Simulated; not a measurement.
# A sum rule for KTaO₃

KTaO₃ (space group Pm3̄m, No. 221), a = 3.988 Å. The run used PBE, from independent transitions between the bands, on a mesh of 8 × 8 × 8 k-points, with Gaussian lines of 0.17 eV full width.

By the Kramers–Kronig relation, ε₂ at all energies fixes ε₁ at zero, which with the ions held still is ε∞.

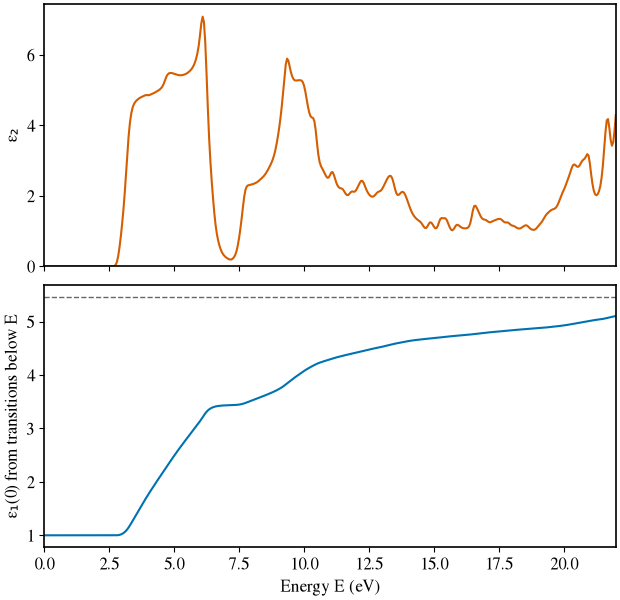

The lower curve adds up the transitions by ε₁(0) = 1 + (2/π) ∫ ε₂(E)/E dE, from zero to the energy on the axis. The dashed line marks where the run's own curve of ε₁ starts, 5.46. Half of what exceeds 1 is reached at 6.1 eV; transitions above 8 eV add 1.94. The integral ends at 5.10, so a small part comes from transitions beyond the plot. Weighted with E instead of 1/E, the same integral counts electrons: up to 22 eV it comes to 16.0 electrons for each KTaO₃.

Without local fields ε∞ as a rule comes out larger than with them. Excitons are missing, so measured absorption is stronger near its onset. Since PBE tends to underestimate gaps, a measured ε∞ is probably lower. Spin–orbit coupling, sizeable for Ta, isn't included.

Values given without a source come from calculations.

Run time: 8.6 s on 4 threads of Intel Xeon Platinum 8488C (Sapphire Rapids), shared host (SCF and optical response, PBE, KTaO3, 5 atoms, k-mesh 6×6×6, cutoff 420 eV, dense mesh 8×8×8).
